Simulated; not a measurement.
# ⁷Li MAS spectrum of paramagnetic Li₆VCl₈ at two spinning rates

Li₆VCl₈ (space group Fm3̄m, No. 225). Each V ion has spin 3/2; the little of its spin density that sits at the other nuclei shifts their NMR lines. That density was computed with PBEsol (U = 3.25 eV on V), relaxed atoms and all moments parallel, and scaled down to the polarisation that a field gives above the ordering temperature, as S(S + 1)/(T − θ), with θ set to zero, which leaves the size of the shifts rough. The spread of the sidebands comes from the dipole fields of the ions. The spectra are drawn for 9.4 T (155.6 MHz) and 330 K, with lines of a set width; real ones are often much broader and then run together.

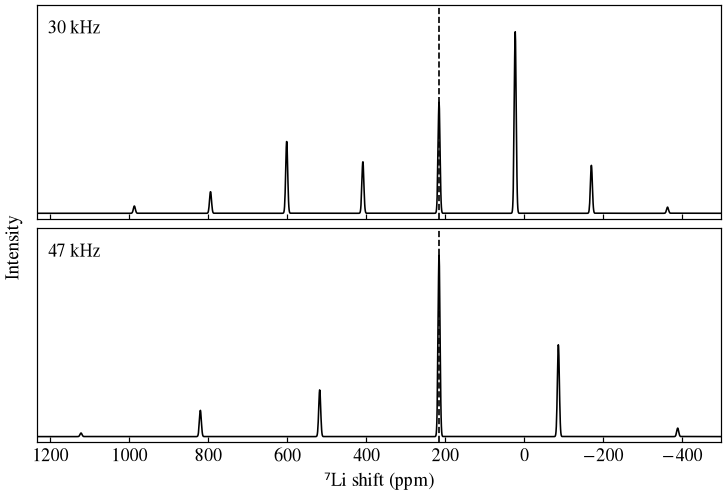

The isotropic line stands at 215 ppm (dashed) in both spectra. All others are sidebands, 193 ppm apart at 30 kHz and 302 ppm at 47 kHz, so they move when the rate changes and give themselves away. At 30 kHz a sideband is even stronger than the isotropic line. Orbital shifts and those from an anisotropic g aren't included. Quadrupolar couplings are left out too.

Measured cost: 8.2 s on 4 threads of Arm Neoverse V1, shared host (SCF and fields at the nuclei, PBEsol+U, spin-polarised, Li6VCl8, 15 atoms, k-mesh 4×4×4, cutoff 420 eV).
